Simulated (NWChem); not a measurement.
# CH3NS (SMILES NC=S): levels of theory compared

We compute a comparison of 6 runs (HF/STO-3G, B3LYP/6-31G*, B3LYP/aug-cc-pVDZ, M06-2X/aug-cc-pVDZ, r2SCAN/aug-cc-pVDZ, CCSD(T)/aug-cc-pVDZ) of CH3NS. 

Program for the calculation: NWChem 7.3.0.

1 further run of the same task is left out (set aside as unsound or not needed). Runs told in other sessions of the task aren't counted.

**What is known from experiment.**

**Q: What are the rotational constants in the ground state?**
A: Millimeter-wave absorption of the vapour at room temperature and about 10 Pa gives A₀ = 61754.8024 ± 0.0081, B₀ = 6101.80024 ± 0.00014 and C₀ = 5549.82889 ± 0.00013 MHz for the parent isotopologue [1]. The uncertainties are one standard deviation, and the constants refer to the A-reduction; the S-reduction moves B and C by about 0.03 MHz, far more than their errors [1]. Zero-point motion separates these constants from equilibrium ones by up to roughly 1%, so a calculated geometry needs a vibrational correction before a finer comparison.

**Q: How do isotopic substitution and vibrational excitation change them?**
A: Samples of natural abundance gave A₀, B₀ and C₀ as follows: 61632.104, 5952.38931 and 5424.98705 MHz for ³⁴S; 60002.038, 6085.09318 and 5521.38188 MHz for ¹³C; 61319.746, 5919.64877 and 5395.37815 MHz for ¹⁵N [1]. Their uncertainties are below 0.1 MHz in A₀ and below 0.001 MHz in B₀ and C₀ [1].
For the parent species, A, B and C are 61118.626, 6098.12788 and 5552.46610 MHz in v₁₂ = 1, and 61890.776, 6101.04527 and 5544.50067 MHz in v₉ = 1 [1]. These two states were fitted with Coriolis coupling between them [1], so their constants depend on how that coupling is modelled. The ground-state set is therefore the cleaner test of a computed structure.

**Q: What is known of the dipole moment?**
A: The component along the a axis is 3.99 ± 0.02 D, a value quoted from earlier work, which found the b-component to be weak [1].

**Q: Where are the infrared bands?**
A: In solid argon at 3 K the strongest bands lie at 3519.4, 3402.2, 1597.6, 1432.0, 1287.6 and 393.1 cm⁻¹ [2]. By position, the upper two are the antisymmetric and symmetric NH₂ stretches. All six are observed band positions in a host, not harmonic frequencies of the free molecule.

**Q: Which bands from the same experiments belong to another molecule?**
A: UV irradiation of the matrix produces new bands, assigned to four conformers of the thiolimine tautomer, HN=CH–SH [2]. They should not be set beside a calculation on thioformamide. In the labels below, the first letter gives the S–H orientation and the second the N–H orientation (c for s-cis, t for s-trans).
The CN torsion is placed at 940.0 cm⁻¹ for cc and 912.7 cm⁻¹ for tc [2]. The N–H bend is placed at 1162.2 cm⁻¹ for cc, at 1171.8 and 1173.2 cm⁻¹ for ct, and at 1176.9 cm⁻¹ for tt [2]. Four further bands, at 1346.2 (ct), 1349.3 (cc), 1352.7 (tc) and 1358.0 cm⁻¹ (tt), are described as C–H stretches [2], though their position is that of a C–H bend. The conformers were told apart by their response to the irradiation wavelength and with the help of computed spectra [2], so the closely spaced bands are not an independent check on such calculations.

Sources

[1] "Millimeter- and submillimeter-wave spectroscopy of thioformamide and interstellar search toward Sgr B2(N)" (2020, arXiv:2009.07592)
[2] "Characterization of the Simplest Thiolimine: The Higher Energy Tautomer of Thioformamide" (2021, doi:10.1002/chem.202005188)

The runs below aren't set against these values.

**1. Starting point**

The species is CH3NS (6 atoms), meant as a singlet with charge 0. As SMILES, `NC=S`. The shape is that of a PBE0-D4/def2-TZVP optimisation. This is one conformer, not always the lowest.

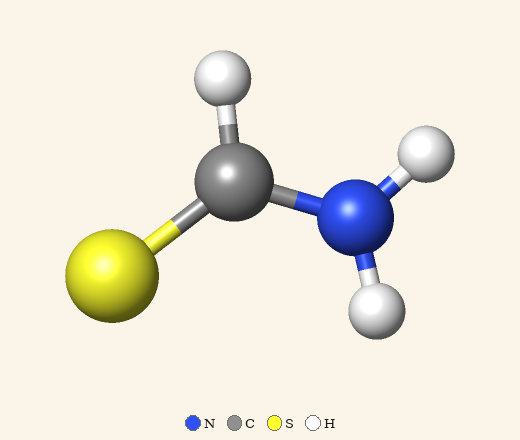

The structure, seen from a chosen angle (nitrogen blue, carbon grey, sulfur yellow, hydrogen white).

**2. Energy and forces at HF/STO-3G (run 1)**

File ch3ns.xyz:

```xyz
6

N     -0.636300    -0.048520    -0.353380
C      0.513110     0.141070     0.297200
S      1.569440    -1.020450     0.735440
H     -0.905950    -0.983900    -0.612500
H     -1.239950     0.718840    -0.591650
H      0.699650     1.192950     0.524900
```

File run.py:

```python
from ase.io import read
from ase.calculators.nwchem import NWChem

system = read('ch3ns.xyz')

calc = NWChem(
    label='ch3ns',
    theory='scf',
    memory='2200 mb',
    basis='STO-3G',
    basispar='spherical bse',
    scf={'nopen': '0', 'rhf': None, 'thresh': '1e-08', 'maxiter': '80'},
)
system.calc = calc

forces = system.get_forces()
print(f"energy = {system.get_potential_energy():.6f} eV")
print("forces (eV/A):")
for s, f in zip(system.symbols, forces):
    print(f"{s:2s} {f[0]:10.5f} {f[1]:10.5f} {f[2]:10.5f}")
print("dipole (e A):", system.get_dipole_moment().round(4))
```

The run is started by

```sh
$ export ASE_NWCHEM_COMMAND="nwchem PREFIX.nwi > PREFIX.nwo"
$ python run.py
```

Log:

```text
energy = -13224.741671 eV
forces (eV/A):
N    -1.80209   -0.23479   -1.01235
C     4.09443   -1.07832    2.10820
S    -1.10619    1.13926   -0.46815
H    -0.38027   -0.43256   -0.25963
H    -0.57058    0.37286   -0.26719
H    -0.23531    0.23361   -0.10084
dipole (e A): [-0.5514  0.3031 -0.2651]
```

The calculator wrote ch3ns.nwi:

```
title "ch3ns"

permanent_dir ch3ns

scratch_dir ch3ns

start ch3ns

geometry units angstrom nocenter noautosym noautoz
  N  -6.3629999999999998e-01 -4.8520000000000001e-02 -3.5338000000000003e-01
  C  5.1310999999999996e-01 1.4107000000000000e-01 2.9720000000000002e-01
  S  1.5694399999999999e+00 -1.0204500000000001e+00 7.3543999999999998e-01
  H  -9.0595000000000003e-01 -9.8390000000000000e-01 -6.1250000000000004e-01
  H  -1.2399500000000001e+00 7.1884000000000003e-01 -5.9165000000000001e-01
  H  6.9964999999999999e-01 1.1929500000000000e+00 5.2490000000000003e-01
end

memory 2200 mb

basis spherical bse noprint
   * library STO-3G
end

scf
  nopen 0
  rhf
  thresh 1e-08
  maxiter 80
end

task scf gradient
```

ch3ns.nwo:

```text
Northwest Computational Chemistry Package (NWChem) 7.3.0
             --------------------------------------------------------

           Job information
           ---------------

    nwchem branch   = 7.3.0
    use scalapack   = T
    input           = ch3ns.nwi
    prefix          = ch3ns.
    data base       = ch3ns/ch3ns.db
    status          = startup
    nproc           =        1

           Memory information
           ------------------

    heap     =     72089598 doubles =      550.0 Mbytes
    stack    =     72089595 doubles =      550.0 Mbytes
    global   =    144179200 doubles =     1100.0 Mbytes (distinct from heap & stack)
    total    =    288358393 doubles =     2200.0 Mbytes
    verify   = yes
    hardfail = no

           Directory information
           ---------------------

  0 permanent = ch3ns
  0 scratch   = ch3ns

                                NWChem Input Module
                                -------------------

                                       ch3ns
                                       -----

[... 120 lines left out ...]
 Convergence threshold     :          1.000E-08
[... 13 lines left out ...]
       Final RHF  results
[... 3 lines left out ...]
      One-electron energy =   -863.287732053900
[... 1 line left out ...]
 Nuclear repulsion energy =     95.091836790019
[... 30 lines left out ...]
                       ROHF Final Molecular Orbital Analysis
[... 168 lines left out ...]
                              NWChem Gradients Module
                              -----------------------

                                       ch3ns

  wavefunction    =   RHF

                         RHF ENERGY GRADIENTS

    atom               coordinates                        gradient
                 x          y          z           x          y          z
   1 N      -1.202433  -0.091690  -0.667791    0.035045   0.004566   0.019687
   2 C       0.969637   0.266584   0.561627   -0.079624   0.020970  -0.040998
   3 S       2.965812  -1.928371   1.389780    0.021512  -0.022155   0.009104
   4 H      -1.711997  -1.859301  -1.157457    0.007395   0.008412   0.005049
   5 H      -2.343166   1.358411  -1.118056    0.011096  -0.007251   0.005196
   6 H       1.322147   2.254349   0.991917    0.004576  -0.004543   0.001961

                 ----------------------------------------
                 |  Time  |  1-e(secs)   |  2-e(secs)   |
                 ----------------------------------------
                 |  CPU   |       0.00   |       0.28   |
                 ----------------------------------------
                 |  WALL  |       0.00   |       0.28   |
                 ----------------------------------------

 Task  times  cpu:        1.1s     wall:        1.1s
 Total times  cpu:        1.1s     wall:        1.1s
```

Wall time 2.3 s (1 thread of Intel Xeon Platinum 8223CL at 3.00GHz (Skylake/Cascade Lake), shared host); peak memory 0.099 GiB.

**3. Energy and gradient at B3LYP/6-31G(d) (spherical functions) (run 2)**

File ch3ns.nw:

```
START ch3ns
memory 2200 mb
GEOMETRY units angstrom noautosym nocenter noautoz
N     -0.636300    -0.048520    -0.353380
C      0.513110     0.141070     0.297200
S      1.569440    -1.020450     0.735440
H     -0.905950    -0.983900    -0.612500
H     -1.239950     0.718840    -0.591650
H      0.699650     1.192950     0.524900
END
BASIS spherical bse
* library 6-31G*
END
DFT
xc b3lyp
grid xfine
convergence energy 1e-08
iterations 100
mulliken
print low
END
TASK dft gradient
```

The run is started by

```sh
$ nwchem ch3ns.nw > ch3ns.out
```

Log:

```text
[...]
 d= 0,ls=0.0,diis     1   -492.7680214833 -5.88D+02  3.36D-02  5.16D-01     2.0
[...]
 d= 0,ls=0.0,diis     8   -492.8421969171 -8.08D-09  5.48D-06  9.90D-08    12.4
         Total DFT energy =     -492.842196917141
      One electron energy =     -866.287567473742
           Coulomb energy =      317.530981854543
    Exchange-Corr. energy =      -39.177448087961
 Nuclear repulsion energy =       95.091836790019
[...]
      Total Density - Mulliken Population Analysis
     ---------------------------------------------
    Atom       Charge   Shell Charges
 -----------   ------   -------------------------------------------------------
    1 N    7     7.64   2.00  0.77  2.58  0.77  1.49  0.03
    2 C    6     6.02   2.00  0.71  1.99  0.50  0.77  0.07
    3 S   16    16.22   2.00  2.00  5.97  1.35  2.99  0.57  1.30  0.05
    4 H    1     0.64   0.50  0.14
    5 H    1     0.65   0.50  0.15
    6 H    1     0.83   0.53  0.30
[...]
                         DFT ENERGY GRADIENTS
    atom               coordinates                        gradient
                 x          y          z           x          y          z
   1 N      -1.202433  -0.091690  -0.667791    0.004441  -0.000199   0.002402
   2 C       0.969637   0.266584   0.561627   -0.000597  -0.009869  -0.001510
   3 S       2.965812  -1.928371   1.389780   -0.010437   0.011142  -0.004371
   4 H      -1.711997  -1.859301  -1.157457    0.002109   0.004026   0.001636
   5 H      -2.343166   1.358411  -1.118056    0.003929  -0.003316   0.001748
   6 H       1.322147   2.254349   0.991917    0.000556  -0.001785   0.000095
 Task  times  cpu:       16.8s     wall:       16.8s
 Total times  cpu:       16.8s     wall:       16.8s
```

Wall time 17 s (1 thread of Intel Xeon Platinum 8223CL at 3.00GHz (Skylake/Cascade Lake), shared host); peak memory 0.13 GiB.

Runs 3 to 5 aren't shown in full; the table further down has their settings and results.

**4. The energy at CCSD(T)/aug-cc-pVDZ (run 6)**

File ch3ns.nw:

```
START ch3ns
TITLE "CH3NS ccsd(t)"
memory total 2200 mb

GEOMETRY units au noautosym nocenter noautoz
 N     -1.20243273    -0.09168951    -0.66779142
 C      0.96963737     0.26658366     0.56162660
 S      2.96581177    -1.92837102     1.38978018
 H     -1.71199738    -1.85930153    -1.15745725
 H     -2.34316591     1.35841073    -1.11805646
 H      1.32214688     2.25434878     0.99191724
END

BASIS spherical bse
 N library aug-cc-pVDZ
 C library aug-cc-pVDZ
 S library aug-cc-pVDZ
 H library aug-cc-pVDZ
END

SCF
 nopen 0
 rhf
 thresh 1e-08
 maxiter 80
END

CCSD
 freeze core 7
 maxiter 60
END

TASK ccsd(t) energy
```

The run is started by

```sh
$ nwchem ch3ns.nw > ch3ns.out
```

Log:

```text
[...]
  functions       =   100
[...]
  wavefunction    = RHF
[...]
         Total SCF energy =   -491.607876818373
      One-electron energy =   -865.641067799178
      Two-electron energy =    278.941360947768
 Nuclear repulsion energy =     95.091830033037
        Time for solution =     60.2s
[...]
 Total MP2 energy:           -492.063646390222800
[...]
             energy      energy      error      ampl     ampl      Block
                                                time     time      time
[...]
 Total CCSD energy:           -492.090427477478329
[...]
 Total CCSD+T(CCSD) energy:           -492.111402426580469
[...]
 Total CCSD(T) energy:                -492.110346247841960
[...]
```

Wall time 5.4 min (1 thread of Intel Xeon Platinum 8223CL at 3.00GHz (Skylake/Cascade Lake), shared host); peak memory 0.27 GiB.

**5. All runs side by side**

```csv
run,level,iteration cap,module,energy (Eh),dipole moment (D) of the reference,HOMO energy (eV),LUMO energy (eV),wall time
1,HF/STO-3G,80,scf,-486.000296,3.28,-5.47,7.27,2.3 s
2,B3LYP/6-31G* (spherical functions),100,dft,-492.842197,–,–,–,17 s
3,B3LYP/aug-cc-pVDZ,100,dft,-492.888795,4.38,-6.08,-1.32,66 s
4,M06-2X/aug-cc-pVDZ,100,dft,-492.805247,4.42,–,–,75 s
5,r2SCAN/aug-cc-pVDZ,100,dft,-492.788963,4.46,-5.34,-1.84,73 s
6,CCSD(T)/aug-cc-pVDZ,80,ccsd(t),-492.110346,–,-9.03,0.63,5.4 min
```

**6. Summary of results**

```
                                          quantity          value
                               run 6: total energy  -492.11035 Eh
        run 6: HOMO energy (Hartree–Fock orbitals)       -9.03 eV
        run 6: LUMO energy (Hartree–Fock orbitals)        0.63 eV
      run 6: HOMO–LUMO gap (Hartree–Fock orbitals)        9.66 eV
run 6: correlation energy (7 core orbitals frozen)     -502.5 mEh
                             run 6: (T) correction     -19.92 mEh
```

In words: Over runs 1, 3, 4, 5 the dipole moment (its size) runs from 3.28 D (HF/STO-3G) to 4.46 D (r2SCAN/aug-cc-pVDZ). The two ends differ in method and basis. Over runs 1, 3, 5 the HOMO–LUMO gap runs from 3.50 eV (r2SCAN/aug-cc-pVDZ) to 12.74 eV (HF/STO-3G). Totals of different functionals can't be ranked against each other. In run 1 the basis is minimal, so the values are rough. All runs together took 9.3 min, the longest 5.4 min.
